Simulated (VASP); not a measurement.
## Run report: FeW, optical-spectrum calculation (part 1 of 5)

The run: optical-spectrum calculation of FeW (4 atoms in the cell). Method and program: Kohn-Sham DFT of a periodic cell, PBEsol with D3, DFT+U, VASP PAW PBE potentials, recommended, release 54, spin-polarised (VASP 6.6.1).

The structure was made by swapping elements on the sites of another compound; it need not be a known phase.

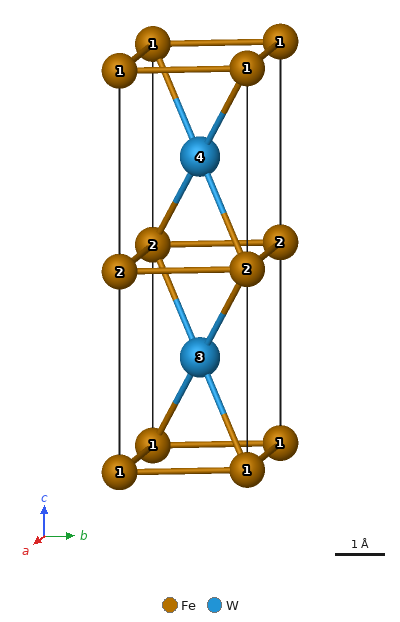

Fig. 1: The structure as given in the input (ball-and-stick view of the cell of the calculation, seen slightly off an axis; atoms are numbered from 1 in the order of the input).

## INCAR
```
ALGO = Normal
CSHIFT = 0.05
EDIFF = 1E-6
ENCUT = 520
GGA = PS
ISIF = 2
ISMEAR = 1
ISPIN = 2
IVDW = 11
LASPH = True
LCHARG = False
LDAU = True
LDAUJ = 0 0
LDAUL = 2 2
LDAUPRINT = 1
LDAUTYPE = 2
LDAUU = 1 8
LMAXMIX = 4
LOPTICS = True
LORBIT = 11
LREAL = False
LWAVE = False
MAGMOM = 3 -3 0 0
NBANDS = 70
NEDOS = 2000
NELM = 150
PREC = Medium
SIGMA = 0.2
```

## KPOINTS
```
k-points
0
Monkhorst-Pack
  7 7 2
```

## POSCAR
```
FeW
2.6574
    0.573283171521     -0.819376270038      0.000000000000
    0.573283171521      0.819376270038      0.000000000000
    0.000000000000      0.000000000000      3.211691232031
Fe W
2 2
Direct
    0.0000000000      0.0000000000      0.0000000000
    0.0000000000      0.0000000000      0.5000000000
    0.5000000000      0.5000000000      0.2500000000
    0.5000000000      0.5000000000      0.7500000000
```

Launch command:
```bash
cat potpaw_PBE.54/Fe/POTCAR potpaw_PBE.54/W_sv/POTCAR > POTCAR
mpirun -np 1 vasp_std > vasp.out
```

## OSZICAR
```
N       E                     dE             d eps       ncg     rms          rms(c)
DAV:   1     0.498600037591E+03    0.49860E+03   -0.16630E+04  4776   0.773E+02
DAV:   2     0.130309923882E+02   -0.48557E+03   -0.44463E+03  4480   0.263E+02
DAV:   3    -0.287222442695E+02   -0.41753E+02   -0.38814E+02  4938   0.794E+01
DAV:   4    -0.294574801682E+02   -0.73524E+00   -0.73218E+00  5104   0.105E+01
DAV:   5    -0.294631241394E+02   -0.56440E-02   -0.56434E-02  5100   0.965E-01    0.338E+01
DAV:   6    -0.343031428519E+02   -0.48400E+01   -0.24996E+01  5570   0.408E+01    0.363E+01
DAV:   7    -0.279774507835E+02    0.63257E+01   -0.78678E+01  6042   0.404E+01    0.182E+01
DAV:   8    -0.252921385275E+02    0.26853E+01   -0.42269E+00  6174   0.132E+01    0.525E+00
DAV:   9    -0.255022135477E+02   -0.21008E+00   -0.21591E-01  6328   0.204E+00    0.429E+00
DAV:  10    -0.256713439411E+02   -0.16913E+00   -0.18913E-01  6404   0.264E+00    0.238E+00
DAV:  11    -0.257174748945E+02   -0.46131E-01   -0.51727E-02  6616   0.152E+00    0.105E+00
DAV:  12    -0.257420787361E+02   -0.24604E-01   -0.21706E-02  6794   0.846E-01    0.438E-01
DAV:  13    -0.257480544718E+02   -0.59757E-02   -0.42460E-03  6488   0.345E-01    0.194E-01
DAV:  14    -0.257496939388E+02   -0.16395E-02   -0.82391E-04  5314   0.957E-02    0.995E-02
DAV:  15    -0.257506035637E+02   -0.90962E-03   -0.62838E-04  5538   0.823E-02    0.824E-02
DAV:  16    -0.257507273983E+02   -0.12383E-03   -0.24533E-04  6078   0.764E-02    0.377E-02
DAV:  17    -0.257507324990E+02   -0.51007E-05   -0.15131E-05  5504   0.162E-02    0.164E-02
DAV:  18    -0.257507336874E+02   -0.11884E-05   -0.13653E-06  3914   0.608E-03    0.157E-02
DAV:  19    -0.257507347155E+02   -0.10282E-05   -0.19362E-06  3446   0.108E-02    0.400E-03
DAV:  20    -0.257507349574E+02   -0.24188E-06   -0.50258E-07  2696   0.405E-03
   1 F= -.27149888E+02 E0= -.27147880E+02  d E =-.602466E-02  mag=    -0.0000
 imaginary and real dielectric function
```

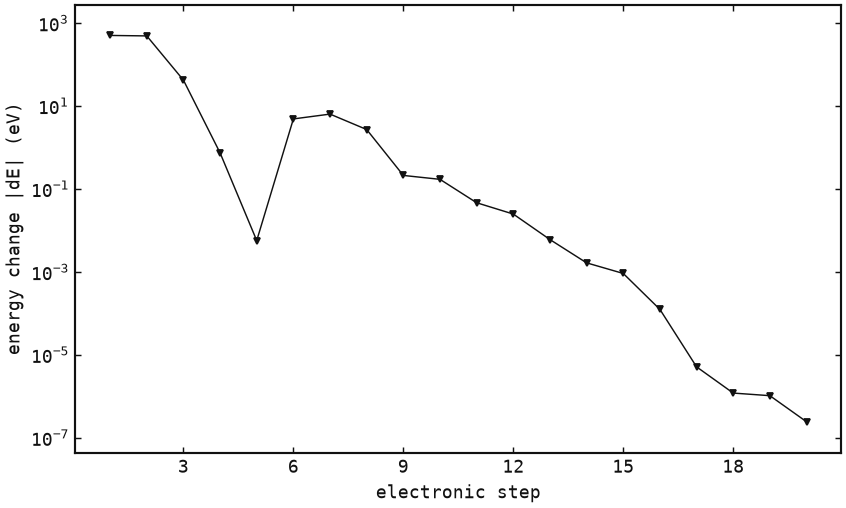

Fig. 2: Convergence of the self-consistent field: energy change |dE| against the electronic step. It takes 20 electronic steps. The density is held fixed in the first few steps, and dE rises again when its update begins.

## Parts of OUTCAR
```
EDIFF = 1E-6
   ENCUT = 520
   GGA = PS
   ISIF = 2
   ISMEAR = 1
   ISPIN = 2
   IVDW = 11
   LASPH = True
   LORBIT = 11
   LREAL = False
   NELM = 150
   PREC = Medium
 IVDW          = 11
 VDW_S6        =  1.00000000  s6, scaling of the dipole-dipole dispersion
 VDW_S8        =  0.61199999  s8, scaling of the dipole-quadrupole dispersion
 VDW_RADIUS    = 50.20216178  two-body interaction cutoff (in Angstroms)
 VDW_CNRADIUS  = 21.16708996  CN, coordination number cutoff (in Angstroms)

 ion  position               nearest neighbor table
   1  0.000  0.000  0.000-   3 2.62   4 2.62   3 2.62   4 2.62   3 3.05   4 3.05   3 3.05   4 3.05

   2  0.000  0.000  0.500-   3 2.62   4 2.62   3 2.62   4 2.62   3 3.05   4 3.05   3 3.05   4 3.05

   3  0.500  0.500  0.250-   1 2.62   2 2.62   1 2.62   2 2.62   1 3.05   2 3.05   1 3.05   2 3.05

   4  0.500  0.500  0.750-   1 2.62   2 2.62   1 2.62   2 2.62   1 3.05   2 3.05   1 3.05   2 3.05

  LATTYP: Found a base centered orthorhombic cell.
 ALAT       =     3.0468854000
 B/A-ratio  =     1.4292697060
 C/A-ratio  =     2.8011385922

  Lattice vectors:

 A1 = (   1.5234427000,  -2.1774105000,   0.0000000000)
 A2 = (   1.5234427000,   2.1774105000,   0.0000000000)
 A3 = (   0.0000000000,   0.0000000000,   8.5347482800)

Analysis of symmetry for initial positions (statically):
=====================================================================
 Subroutine PRICEL returns following result:

  LATTYP: Found a base centered orthorhombic cell.
 ALAT       =     3.0468854000
 B/A-ratio  =     1.4292697060
 C/A-ratio  =     1.4005692961

  Lattice vectors:

 A1 = (   1.5234427000,  -2.1774105000,   0.0000000000)
 A2 = (   1.5234427000,   2.1774105000,   0.0000000000)
 A3 = (   0.0000000000,   0.0000000000,   4.2673741400)

   2 primitive cells build up your supercell.

 Routine SETGRP: Setting up the symmetry group for a
 base centered orthorhombic supercell.

 Subroutine GETGRP returns: Found  8 space group operations
 (whereof  8 operations were pure point group operations)
 out of a pool of  8 trial point group operations.

The static configuration has the point symmetry D_2h.

Analysis of symmetry for dynamics (positions and initial velocities):
=====================================================================
 Subroutine PRICEL returns following result:

  LATTYP: Found a base centered orthorhombic cell.
 ALAT       =     3.0468854000
 B/A-ratio  =     1.4292697060
 C/A-ratio  =     1.4005692961

  Lattice vectors:

 A1 = (   1.5234427000,  -2.1774105000,   0.0000000000)
 A2 = (   1.5234427000,   2.1774105000,   0.0000000000)
 A3 = (   0.0000000000,   0.0000000000,   4.2673741400)

   2 primitive cells build up your supercell.

 Routine SETGRP: Setting up the symmetry group for a
 base centered orthorhombic supercell.

 Subroutine GETGRP returns: Found  8 space group operations
 (whereof  8 operations were pure point group operations)
 out of a pool of  8 trial point group operations.

The dynamic configuration has the point symmetry D_2h.

Analysis of structural, dynamic, and magnetic symmetry:
=====================================================================
 Subroutine PRICEL returns following result:

  LATTYP: Found a base centered orthorhombic cell.
 ALAT       =     3.0468854000
 B/A-ratio  =     1.4292697060
 C/A-ratio  =     1.4005692961

  Lattice vectors:

 A1 = (   1.5234427000,  -2.1774105000,   0.0000000000)
 A2 = (   1.5234427000,   2.1774105000,   0.0000000000)
 A3 = (   0.0000000000,   0.0000000000,   4.2673741400)

   2 primitive cells build up your supercell.

 Routine SETGRP: Setting up the symmetry group for a
 base centered orthorhombic supercell.

 Subroutine GETGRP returns: Found  8 space group operations
 (whereof  8 operations were pure point group operations)
 out of a pool of  8 trial point group operations.

The overall configuration has the point symmetry D_2h.

 Subroutine INISYM returns: Found  8 space group operations
 (whereof  8 operations are pure point group operations),
 and found     2 'primitive' translations

----------------------------------------------------------------------------------------

                                     Primitive cell

  volume of cell :      28.3111

  direct lattice vectors                    reciprocal lattice vectors
     1.523442700 -2.177410500  0.000000000     0.328204008 -0.229630563  0.000000000
     1.523442700  2.177410500  0.000000000     0.328204008  0.229630563  0.000000000
     0.000000000  0.000000000  4.267374140     0.000000000  0.000000000  0.234336144

  length of vectors
     2.657441278  2.657441278  4.267374140     0.400559692  0.400559692  0.234336144

  position of ions in fractional coordinates (direct lattice)
     0.000000000  0.000000000  0.000000000
     0.500000000  0.500000000  0.500000000

  ion indices of the primitive-cell ions
   primitive index   ion index
                 1           1
                 2           3

----------------------------------------------------------------------------------------

 KPOINTS: k-points

Automatic generation of k-mesh.
 Grid dimensions read from file:
 generate k-points for:    7    7    2

 Generating k-lattice:

  Cartesian coordinates                     Fractional coordinates (reciprocal lattice)
     0.046886287 -0.032804366  0.000000000     0.142857143 -0.000000000  0.000000000
     0.046886287  0.032804366  0.000000000    -0.000000000  0.142857143  0.000000000
     0.000000000  0.000000000  0.058584036     0.000000000  0.000000000  0.500000000

  Length of vectors
     0.057222813  0.057222813  0.058584036

  Shift w.r.t. Gamma in fractional coordinates (k-lattice)
     0.000000000  0.000000000  0.500000000

 Subroutine IBZKPT returns following result:
 ===========================================

 Found     16 irreducible k-points:

 Following reciprocal coordinates:
            Coordinates               Weight
  0.000000  0.000000  0.250000      2.000000
  0.142857  0.000000  0.250000      8.000000
  0.285714  0.000000  0.250000      8.000000
  0.428571  0.000000  0.250000      8.000000
  0.142857  0.142857  0.250000      4.000000
  0.285714  0.142857  0.250000      8.000000
  0.428571  0.142857  0.250000      8.000000
 -0.428571  0.142857  0.250000      8.000000
 -0.285714  0.142857  0.250000      8.000000
 -0.142857  0.142857  0.250000      4.000000
  0.285714  0.285714  0.250000      4.000000
  0.428571  0.285714  0.250000      8.000000
 -0.428571  0.285714  0.250000      8.000000
 -0.285714  0.285714  0.250000      4.000000
  0.428571  0.428571  0.250000      4.000000
 -0.428571  0.428571  0.250000      4.000000
   k-points           NKPTS =     16   k-points in BZ     NKDIM =     16   number of bands    NBANDS=     70
   number of dos      NEDOS =   2000   number of ions     NIONS =      4
   total plane-waves  NPLWV =  12288
   dimension x,y,z NGX =    16 NGY =   16 NGZ =   48
   dimension x,y,z NGXF=    20 NGYF=   20 NGZF=   64
   ions per type =               2   2
   NGX,Y,Z   is equivalent  to a cutoff of  10.01, 10.01,  9.35 a.u.
   NGXF,Y,Z  is equivalent  to a cutoff of  12.51, 12.51, 12.47 a.u.
 SYSTEM =  unknown system
   PREC   = medium    normal or accurate (medium, high low for compatibility)
   ISTART =      0    job   : 0-new  1-cont  2-samecut
   ICHARG =      2    charge: 1-file 2-atom 10-const
   ISPIN  =      2    spin polarized calculation?
   LNONCOLLINEAR =      F non collinear calculations
   LSORBIT =      F    spin-orbit coupling
   LASPH  =      T    aspherical Exc in radial PAW
   ENCUT  =  520.0 eV  38.22 Ry    6.18 a.u.   4.94  4.94 15.87*2*pi/ulx,y,z
   NELM   =    150;   NELMIN=  2; NELMDL= -5     # of ELM steps
   EDIFF  = 0.1E-05   stopping-criterion for ELM
   LREAL  =      F    real-space projection
   EDIFFG = 0.1E-04   stopping-criterion for IOM
   NSW    =      0    number of steps for IOM
   IBRION =     -1    ionic relax: 0-MD 1-quasi-New 2-CG
   NFREE  =      0    steps in history (QN), initial steepest desc. (CG)
   ISIF   =      2    stress and relaxation
   ISYM   =      2    0-nonsym 1-usesym 2-fastsym
   POTIM  = 0.5000    time-step for ionic-motion
   TEBEG  =    0.0;   TEEND  =   0.0 temperature during run
   PSTRESS=    0.0 pullay stress
   NELECT =      44.0000    total number of electrons
   NUPDOWN=      -1.0000    fix difference up-down
   EMIN   =  10.00;   EMAX   =-10.00  energy-range for DOS
   EFERMI =   0.00;   METHOD = LEGACY
   ISMEAR =     1;   SIGMA  =   0.20  broadening in eV -4-tet -1-fermi 0-gaus
   EFERMI_NEDOS =   21; number of points for ismear=-14 and -15
   IALGO  =     38    algorithm
   IMIX   =      4    mixing-type and parameters
     AMIX     =   0.40;   BMIX     =  1.00
     AMIX_MAG =   1.60;   BMIX_MAG =  1.00
  volume/ion in A,a.u.               =      14.16        95.53
  Fermi-wavevector in a.u.,A,eV,Ry     =   1.505093  2.844213 30.821345  2.265305
  Thomas-Fermi vector in A             =   2.615987
   LORBIT       =     11    0 simple, 1 ext, 2 COOP (PROOUT), +10 PAW based schemes
 LDA+U is selected, type is set to LDAUTYPE =  2
   angular momentum for each species LDAUL =     2    2
   U (eV)           for each species LDAUU =   1.0  8.0
   J (eV)           for each species LDAUJ =   0.0  0.0
   GGA     = PS    functional components
   LHFCALC =     F    Hartree Fock is set to
   AEXX    =    0.0000 exact exchange contribution
   IVDW    =    11    specifies the selected vdW correction
   LEPSILON=     F    determine dielectric tensor
   LRPA    =     F    only Hartree local field effects (RPA)
 spin polarized calculation
 Methfessel and Paxton  Order N= 1 SIGMA  =   0.20
  energy-cutoff  :      520.00
  volume of cell :       56.62
 maximum number of plane-waves:      1544
   NGX =  9   NGY =  9   NGZ = 31

 number of electron      44.0000247 magnetization       0.0000000

atom =   1  type =  1  l = 2

 onsite density matrix

spin component  1

  0.8639  0.0000  0.0000 -0.0000  0.0000
  0.0000  0.8548  0.0000 -0.0000 -0.0000
  0.0000  0.0000  0.8167 -0.0000 -0.0084
 -0.0000 -0.0000 -0.0000  0.8327 -0.0000
  0.0000 -0.0000 -0.0084 -0.0000  0.8880

spin component  2

  0.4536 -0.0000 -0.0000  0.0000  0.0000
 -0.0000  0.2301 -0.0000  0.0000  0.0000
 -0.0000 -0.0000  0.4514  0.0000  0.1154
  0.0000  0.0000  0.0000  0.5698 -0.0000
  0.0000  0.0000  0.1154 -0.0000  0.2788

 occupancies and eigenvectors

  o =  0.2210  v =  0.0000  0.0000  0.0000  0.0000  0.0000  0.0000 -0.0000  0.4478  0.0000 -0.8941      0.0000  0.0000  0.0000  0.0000  0.0000  0.0000  0.0000  0.0000  0.0000  0.0000
  o =  0.2301  v =  0.0000  0.0000  0.0000  0.0000  0.0000  0.0000 -1.0000 -0.0000  0.0000  0.0000      0.0000  0.0000  0.0000  0.0000  0.0000  0.0000  0.0000  0.0000  0.0000  0.0000
  o =  0.4536  v =  0.0000  0.0000  0.0000  0.0000  0.0000  1.0000  0.0000  0.0000  0.0000  0.0000      0.0000  0.0000  0.0000  0.0000  0.0000  0.0000  0.0000  0.0000  0.0000  0.0000
  o =  0.5091  v =  0.0000  0.0000  0.0000  0.0000  0.0000  0.0000  0.0000 -0.8941 -0.0000 -0.4478      0.0000  0.0000  0.0000  0.0000  0.0000  0.0000  0.0000  0.0000  0.0000  0.0000
  o =  0.5698  v =  0.0000  0.0000  0.0000  0.0000  0.0000  0.0000 -0.0000  0.0000 -1.0000  0.0000      0.0000  0.0000  0.0000  0.0000  0.0000  0.0000  0.0000  0.0000  0.0000  0.0000
  o =  0.8157  v =  0.0000  0.0000  0.9934 -0.0000  0.1151  0.0000  0.0000  0.0000  0.0000  0.0000      0.0000  0.0000  0.0000  0.0000  0.0000  0.0000  0.0000  0.0000  0.0000  0.0000
  o =  0.8327  v =  0.0000 -0.0000 -0.0000 -1.0000 -0.0000  0.0000  0.0000  0.0000  0.0000  0.0000      0.0000  0.0000  0.0000  0.0000  0.0000  0.0000  0.0000  0.0000  0.0000  0.0000
  o =  0.8548  v =  0.0000  1.0000 -0.0000 -0.0000  0.0000  0.0000  0.0000  0.0000  0.0000  0.0000      0.0000  0.0000  0.0000  0.0000  0.0000  0.0000  0.0000  0.0000  0.0000  0.0000
  o =  0.8639  v =  1.0000  0.0000  0.0000  0.0000  0.0000  0.0000  0.0000  0.0000  0.0000  0.0000      0.0000  0.0000  0.0000  0.0000  0.0000  0.0000  0.0000  0.0000  0.0000  0.0000
  o =  0.8890  v =  0.0000 -0.0000 -0.1151  0.0000  0.9934  0.0000  0.0000  0.0000  0.0000  0.0000      0.0000  0.0000  0.0000  0.0000  0.0000  0.0000  0.0000  0.0000  0.0000  0.0000

atom =   2  type =  1  l = 2

 onsite density matrix

spin component  1

  0.4536 -0.0000 -0.0000  0.0000 -0.0000
 -0.0000  0.2301 -0.0000 -0.0000 -0.0000
 -0.0000 -0.0000  0.4514  0.0000  0.1154
  0.0000 -0.0000  0.0000  0.5698 -0.0000
 -0.0000 -0.0000  0.1154 -0.0000  0.2788

spin component  2

  0.8639  0.0000  0.0000 -0.0000  0.0000
  0.0000  0.8548  0.0000  0.0000  0.0000
  0.0000  0.0000  0.8167 -0.0000 -0.0084
 -0.0000  0.0000 -0.0000  0.8327 -0.0000
  0.0000  0.0000 -0.0084 -0.0000  0.8880

 occupancies and eigenvectors

  o =  0.2210  v =  0.0000  0.0000 -0.4478 -0.0000  0.8941  0.0000  0.0000  0.0000  0.0000  0.0000      0.0000  0.0000  0.0000  0.0000  0.0000  0.0000  0.0000  0.0000  0.0000  0.0000
  o =  0.2301  v =  0.0000 -1.0000 -0.0000  0.0000  0.0000  0.0000  0.0000  0.0000  0.0000  0.0000      0.0000  0.0000  0.0000  0.0000  0.0000  0.0000  0.0000  0.0000  0.0000  0.0000
  o =  0.4536  v =  1.0000  0.0000  0.0000  0.0000  0.0000  0.0000  0.0000  0.0000  0.0000  0.0000      0.0000  0.0000  0.0000  0.0000  0.0000  0.0000  0.0000  0.0000  0.0000  0.0000
  o =  0.5091  v =  0.0000 -0.0000  0.8941 -0.0000  0.4478  0.0000  0.0000  0.0000  0.0000  0.0000      0.0000  0.0000  0.0000  0.0000  0.0000  0.0000  0.0000  0.0000  0.0000  0.0000
  o =  0.5698  v =  0.0000  0.0000  0.0000  1.0000  0.0000  0.0000  0.0000  0.0000  0.0000  0.0000      0.0000  0.0000  0.0000  0.0000  0.0000  0.0000  0.0000  0.0000  0.0000  0.0000
  o =  0.8157  v =  0.0000  0.0000  0.0000  0.0000  0.0000  0.0000  0.0000 -0.9934 -0.0000 -0.1151      0.0000  0.0000  0.0000  0.0000  0.0000  0.0000  0.0000  0.0000  0.0000  0.0000
  o =  0.8327  v =  0.0000  0.0000  0.0000  0.0000  0.0000  0.0000  0.0000  0.0000 -1.0000  0.0000      0.0000  0.0000  0.0000  0.0000  0.0000  0.0000  0.0000  0.0000  0.0000  0.0000
  o =  0.8548  v =  0.0000  0.0000  0.0000  0.0000  0.0000  0.0000 -1.0000 -0.0000 -0.0000 -0.0000      0.0000  0.0000  0.0000  0.0000  0.0000  0.0000  0.0000  0.0000  0.0000  0.0000
  o =  0.8639  v =  0.0000  0.0000  0.0000  0.0000  0.0000  1.0000  0.0000  0.0000  0.0000  0.0000      0.0000  0.0000  0.0000  0.0000  0.0000  0.0000  0.0000  0.0000  0.0000  0.0000
  o =  0.8890  v =  0.0000  0.0000  0.0000  0.0000  0.0000  0.0000 -0.0000 -0.1151 -0.0000  0.9934      0.0000  0.0000  0.0000  0.0000  0.0000  0.0000  0.0000  0.0000  0.0000  0.0000

atom =   3  type =  2  l = 2

 onsite density matrix

spin component  1
```

Run time: the VASP run behind this (4 atoms in its input) took 2.9 min of wall time on one MPI rank of Intel Xeon Platinum 8375C (Ice Lake). The host was shared, so the time is rough.
